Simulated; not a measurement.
# Rb2Ni3S4 (Fmmm): V_Rb, q = 0, part 3 of 3

How does the lattice of Rb2Ni3S4 (Fmmm) respond to V_Rb at charge 0, and which states lie at the filling edge? The model is a cell of 36 host atoms with 1 Rb taken out.

Plane-wave PAW DFT, PBEsol; relaxation and single points of a defect supercell.

So far. Step 2 (Relaxing the atoms, PBEsol): After 100 cycles the residual stands at 0.037, against 0.94 at cycle 51 and a least value of 0.019. The cap of 100 cycles in the input ended the loop.

## (4) Single point on the relaxed structure

Level of this step: plane-wave PAW DFT, PBEsol; single point of a neutral defect supercell on the structure relaxed with PBEsol.

This run also reports how far each state near the gap is spread, and the spin density at the nuclei.

Input file q0_M1.point/input.yaml:

```yaml
crystal:
  checkpoint: "../q0_M1.relax_smeared.run"
  host: checkpoint
basis:
  ecutwfc: 420
  xc_grid: 2
hamiltonian:
  xc: pbesol
kpoints:
  mp_grid: { grid: [1, 1, 1] }
magnetization:
  spin_polarized: true
  initial_magnetization: 1
  spin_locking: { lock_magnetization: hard }
scf:
  occupations: { method: fermi_dirac, width: 0.01 }
  max_iter: 100
output:
  forces: true
  eigenvalues: true
  charged_corrections:
    epsilon: [8.51, 8.48, 4.74]
    static_epsilon: [11.03, 10.99, 8.53]
    defect_position: [0.331068, 0.331068, 0.32427]
  eigenstates: { localisation: true }
  populations: true
  efg: {}
  band_densities: [{ bands: [v1, v1] }, { bands: [c1, c1] }]
  write_density: true
  write_potential: true
  volumetric_format: npy
  elf: true
checkpoint:
  read: "../q0_M1.relax_smeared.run"
  write: "../q0_M1.point.run"
  compress: false
  write_wavefunctions: false
  write_every: 100000
```

On the command line:

```sh
dft run input.yaml --threads 4 --pin off --max-ram 6594MiB --backend cpu --events-out ev --progress --plain --runs-dir out
```

Numbers of over 12 decimals in the logs are rounded to 6 here.

What it wrote:

```text
[...]
crystal.checkpoint: the structure is that of <dir>, a `relax` run, at its step 9: its result, under pbesol at a charge of 0 e; 35 atoms read, 0 with a starting moment; crystal.structure_sha256 for this input is
Rb: output.efg is read without spin–orbit coupling, which moves field gradients at and beside such atoms by some per cent and up to a factor of two; PAW files take it under magnetization.noncollinear and magnetization.spin_orbit
[...]
Crystal: 35 atoms, lattice volume = 779.007 Å³
Basis set: ecut = 420 eV, 15247 PW (Γ), exchange–correlation on 160×160×100 points (8 copies of the dense FFT grid, shifted against one another)
Bands: 226, of which v1, the nominal top of the filled ones, is band 188 counted from 1 (187 counted from 0)
Symmetry: 1 space group operations
[...]
k-points: 1
[...]
Starting moments: Σ|m| = 1 μB on 35 of 35 sites; this step starts from the density that it was given
[...]
SCF iter   1: F=—  HF=-106361.835995 eV  |F-HF|=—  |Δ(HF+E_count)|=         —  Δρ=2.61e-7 (↑5.43e-8 ↓2.61e-7)  dr2=8.28e-10  dr2_m=9.61e-11  M=1.000 μB ∫|m|=1.174 μB  β_m=0.30  ethr=1.00e-12  ⟨swp⟩=6.0  Hψ=1172  notcnv=0
[...]
SCF iter   2: F=-106361.835995 eV  HF=-106361.835995 eV  |F-HF|=3.23e-9  |Δ(HF+E_count)|=  1.46e-10  Δρ=5.04e-7 (↑2.04e-7 ↓5.04e-7)  dr2=3.36e-9  dr2_m=2.10e-10  M=1.000 μB ∫|m|=1.174 μB  ethr=1.00e-12  ⟨swp⟩=6.0  Hψ=2117  notcnv=0
SCF 1 converged in 2 iterations: F = -106361.835995 eV  dr2 = 3.36e-9
[...]
SCF converged after 2 iterations
Magnetization: 1.0000 μB (188.0000 up, 187.0000 down)
Absolute magnetization: 1.1726 μB (∫|ρ↑−ρ↓|, with the PAW one-centre terms)
[...]
Per-site moments (μB) at R_I (Å): [(0.000824072, 1.355998), (0.121308, 0.896232), (0.088577, 0.897378), [... 32 left out ...]
Free energy (F): -106361.835995 eV
[...]
Internal energy: -106361.835112 eV  (E = F + TS)
E sigma→0 (E₀):  -106361.835553 eV
Entropy (-TS):   -0.000883 eV (-0.025 meV/atom)
Fermi energy:    6.920306 (↑ 7.419948, ↓ 6.920166) eV
[...]
--- Forces (eV/Å), atoms counted from 1 ---
  atom   1  Rb     0.00052917     0.00125377     0.00238283
  atom   2  Ni     0.00254330     0.00105316    -0.00182785
  [... 1 atom left out ...]
  atom   4  Ni     0.00324274    -0.00183555     0.00152749
  atom   5  S     -0.00467025    -0.00006537    -0.00375338
  [... 1 atom left out ...]
  atom   7  S     -0.00076398     0.00246330     0.00144551
  [... 6 atoms left out ...]
  atom  14  S     -0.00141045     0.00084179     0.00482761
  [... 1 atom left out ...]
  atom  16  S      0.00224541     0.00034124    -0.00144470
  [... 5 atoms left out ...]
  atom  22  Ni     0.00613714    -0.00005678    -0.00102825
  atom  23  S     -0.00367238     0.00104074     0.00533251
  [... 1 atom left out ...]
  atom  25  S      0.00071757     0.00086801    -0.00208537
  [... 1 atom left out ...]
  atom  27  Rb     0.00266196    -0.00134067    -0.00348299
  [... 8 atoms left out ...]
  max |Σ_I F_I| component: 8.74e-6 eV/Å
--- PAW observables at the nuclei: V_zz in 10²¹ V/m², potentials from the cell's mean, atoms counted from 1 ---
  atom   1  Rb V_zz =    -1.925099   η = 0.7585   by run symmetry: allowed
            electrostatic potential = -5306.132793 V   contact ρ = 361342.717083 e/Å³   contact ρ_s (e/Å³): all electrons -0.029254, valence -0.029226
  [... 4 lines on atoms farther from the defect left out ...]
  atom   4  Ni V_zz =    -9.519944   η = 0.4072   by run symmetry: allowed
[...]
atom   5  S  V_zz =    -2.845147   η = 0.3935   by run symmetry: allowed
[...]
atom   7  S  V_zz =    -2.922498   η = 0.5354   by run symmetry: allowed
[...]
atom  14  S  V_zz =    -2.996977   η = 0.7712   by run symmetry: allowed
[...]
atom  16  S  V_zz =    -2.685956   η = 0.8582   by run symmetry: allowed
[...]
atom  22  Ni V_zz =    -9.259130   η = 0.4112   by run symmetry: allowed
[...]
atom  23  S  V_zz =    -2.040554   η = 0.4834   by run symmetry: allowed
[...]
atom  25  S  V_zz =    -2.215440   η = 0.4517   by run symmetry: allowed
[...]
atom  27  Rb V_zz =    -1.797060   η = 0.9682   by run symmetry: allowed
[...]
--- Band table (eV) ---
[...]
--- Löwdin populations: 35 sites ---
  site symbol       q [e]    m [muB]
     0     Rb      8.2726    -0.0013
     1     Ni     17.4795     0.1172
  [... 1 atom left out ...]
     3     Ni     17.4977     0.0768
     4      S      6.4378     0.0319
  [... 1 atom left out ...]
     6      S      6.4403     0.0324
  [... 6 atoms left out ...]
    13      S      6.4361     0.0373
  [... 1 atom left out ...]
    15      S      6.4460     0.0292
  [... 5 atoms left out ...]
    21     Ni     17.5026     0.0735
    22      S      6.4668     0.0019
  [... 1 atom left out ...]
    24      S      6.4569     0.0036
  [... 1 atom left out ...]
    26     Rb      8.2519    -0.0009
  [... 8 atoms left out ...]
  spilling = 0.009251 (of n_electrons = 375.000000)
--- Band densities, each state counted as filled ---
  window                                       electrons  max residual (eV)  cut levels
  bands: [v1, v1]                    1.000000 + 1.000000             2.0e-7           0
  bands: [c1, c1]                    1.000000 + 1.000000             1.1e-5           0
```

The job ended after 13 s (4 threads of Arm Neoverse V2, shared host; peak memory 1.3 GiB).

States next to the filling edge at the first k-point, on the run's own zero (eigenstates.tsv). The participation number counts the atoms that a state is spread over, of 35; bands count from 0.

```tsv
spin	band	energy (eV)	occupation	participation	largest share on	share
down	181	6.766	1.00	16.0	Ni12	0.13
down	182	6.781	1.00	16.8	Ni22	0.11
down	183	6.840	1.00	12.3	Ni29	0.18
down	184	6.841	1.00	13.3	Ni21	0.15
down	185	6.853	1.00	13.3	Ni21	0.13
down	186	6.867	0.99	15.9	Ni11	0.13
down	187	6.970	0.01	17.1	Ni2	0.10
down	188	8.041	0.00	22.7	Ni13	0.09
down	189	8.080	0.00	22.9	Ni3	0.09
down	190	8.166	0.00	19.4	Ni12	0.11
down	191	8.191	0.00	22.9	Ni4	0.09
up	182	6.709	1.00	14.3	Ni31	0.17
up	183	6.745	1.00	17.4	Ni31	0.12
up	184	6.780	1.00	13.1	Ni30	0.14
up	185	6.791	1.00	10.1	Ni30	0.25
up	186	6.803	1.00	8.9	Ni21	0.27
up	187	6.834	1.00	21.8	Ni31	0.08
up	188	8.005	0.00	22.3	Ni13	0.09
up	189	8.054	0.00	22.7	Ni3	0.10
up	190	8.118	0.00	17.5	Ni12	0.14
up	191	8.155	0.00	21.4	Ni4	0.11
up	192	8.241	0.00	22.9	Ni21	0.09
```

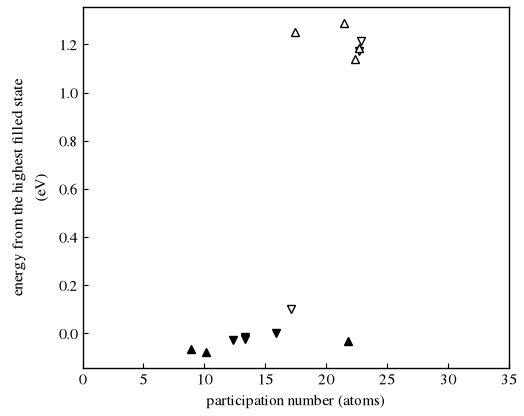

States next to the filling edge at the first k-point: energy against spread. Filled marks are occupied, open marks empty; triangles up and down are the spins.

Under PBEsol at the zone centre alone, the highest filled state is spin down, spread over 16 of 35 atoms, and the lowest empty one, 0.10 eV above it, is spin down, spread over 17 of 35 atoms.

Löwdin populations of the atoms near the centre, and their excess over far atoms of the same element, which can also hold differences between inequivalent host sites (the log counts sites from 0):

```tsv
atom	distance from the centre (Å)	electrons	excess
S7	3.30	6.440	-0.057
S5	3.33	6.438	-0.059
S14	3.40	6.436	-0.061
S16	3.41	6.446	-0.051
S23	3.47	6.467	-0.030
S25	3.48	6.457	-0.040
Rb27	3.51	8.252	-0.018
Ni22	3.53	17.503	-0.018
```

The largest moments in the atoms' spheres: Ni2 0.12, Ni29 0.10, Ni3 0.09, Ni12 0.08, Ni4 0.08, Ni22 0.08 μB.

Contact couplings A = (2/3) μ0 ge μB gN μN ρs / (2S h), for each element's most abundant magnetic isotope:

```tsv
atom	isotope	distance from the centre (Å)	contact spin density (e/Å³)	A (MHz)
Ni3	61Ni	3.62	-0.146	8.6
Ni12	61Ni	3.61	-0.131	7.8
Ni2	61Ni	3.63	-0.0599	3.5
Ni11	61Ni	5.35	-0.0535	3.2
Rb1	85Rb	3.56	-0.0293	-1.9
Ni20	61Ni	5.32	-0.0308	1.8
Rb9	85Rb	5.50	-0.0277	-1.8
Rb10	85Rb	5.70	-0.0259	-1.7
Rb19	85Rb	5.72	-0.0255	-1.6
Rb18	85Rb	5.50	-0.0241	-1.5
```

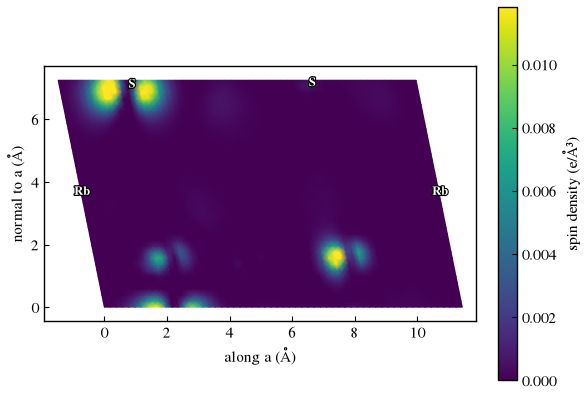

Spin density in the ac plane at fractional y = 0.330, through the centre, with atoms of S and Rb within 0.45 Å of it.

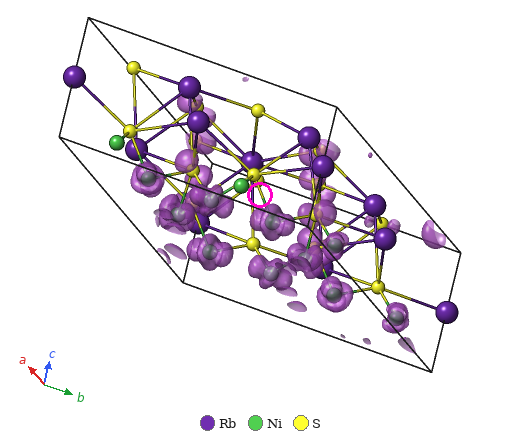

Surface of spin density = 0.0072 e/Å³, which holds about 70 % of the integral of its size. A ring marks the centre wherever it is empty.

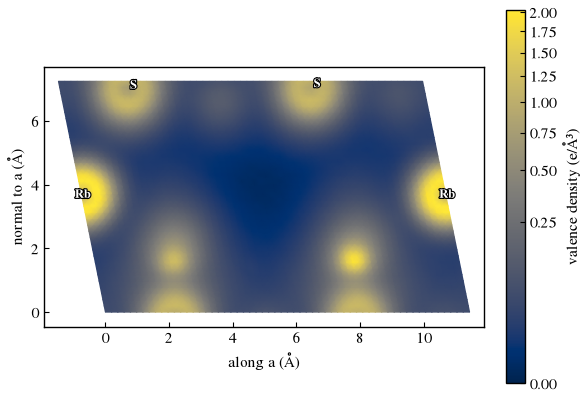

Valence density in the ac plane at fractional y = 0.330, through the centre, with atoms of S and Rb within 0.45 Å of it. It is the smooth field of the valence electrons, not physical close to the nuclei. The colour scale is stretched toward low values.

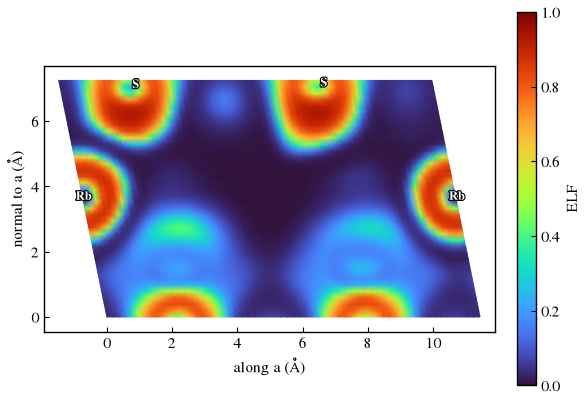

ELF in the ac plane at fractional y = 0.330, through the centre, with atoms of S and Rb within 0.45 Å of it. It is the smooth field of the valence electrons, not physical close to the nuclei.

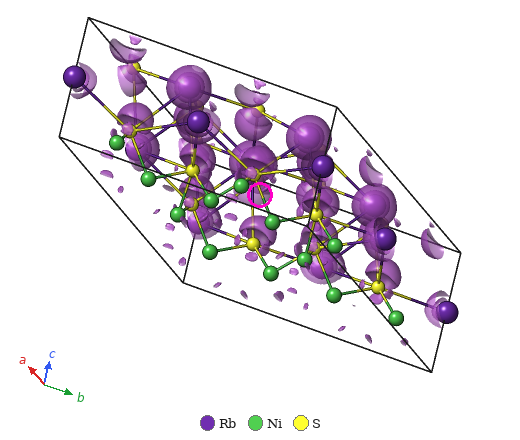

Surface of ELF = 0.85. A ring marks the centre wherever it is empty.

From the caveats of place-levels on the PBEsol run of this state at the zone centre alone, each cut to its opening words:

- charge 0 (1 μB): its only k-point is the zone centre, where a defect's energies can be off by tenths of an eV or more
- charge 0 (1 μB): its displacements don't fall off away from the defect: farther atoms stand 0.062 Å off the host's places
- charge 0 (1 μB): flagged: stability check not made

## (5) What came out

* charge: 0
* total moment: 1.00 μB, locked in the input
* energy gained in the first finished relaxation of this state as set up: 0.49 eV, from the randomly displaced start
* largest displacement from the ideal sites: 0.32 Å
* atoms nearest to the centre: S 3.30, S 3.33, S 3.40, S 3.41, S 3.47, S 3.48, Rb 3.51, Ni 3.53 Å
* highest filled state at the first k-point: spin down, spread over 16 of 35 atoms
* lowest empty state at the first k-point: 0.10 eV above it, spin down, spread over 17 of 35 atoms
* largest moment in an atom's sphere: 0.12 μB on Ni2

**Reading.** At charge 0 the cell relaxes by 0.49 eV from its start (a figure that depends in part on that start) in its first finished relaxation; after the last one (PBEsol) atoms stand up to 0.32 Å from the ideal sites; at the first k-point the highest filled state is spread over 16 of 35 atoms and the lowest empty one lies 0.10 eV above it. place-levels (PBEsol) holds charge 0 at 1 μB, and puts (+1/0) at -0.03 eV (with band filling) and (0/−1) at 0.05 eV above the valence top, with a gap of 0.69 eV. The energy fell by 0.488 eV from the randomly displaced start; against the sites as typed, Rb27 ends farthest off, by 0.32 Å, once the mean shift is taken out. Under PBEsol the spin or a carrier reads as spread out; as far as it is, those hyperfine couplings shrink as the cell grows and aren't those of a centre alone. Fixed occupations did not converge here, and a width of 0.01 eV did. What this leaves open: sampling at the zone centre alone can move energies of charged and open-shell states by tenths of an eV or more in cells of this size; the images are only 7.4 Å apart; PBEsol makes the gap too small and tends to spread out bound carriers.

[Logs are printed without paths, hosts, clocks, repeated set-up lines and the standing remarks that a program may print on its own settings, such as how far it seeks lower states.]

[Hosts, paths, dates, database ids (printed as entryN), source tags and the programs' standing remarks are cut or masked in the printed files.]

[A defect's name tells the site on which it was built; relaxed atoms can leave that site.]

[For some hosts the program warned that the k-mesh of the response run may be too coarse for force constants and the static dielectric constant; such warnings are not shown here.]
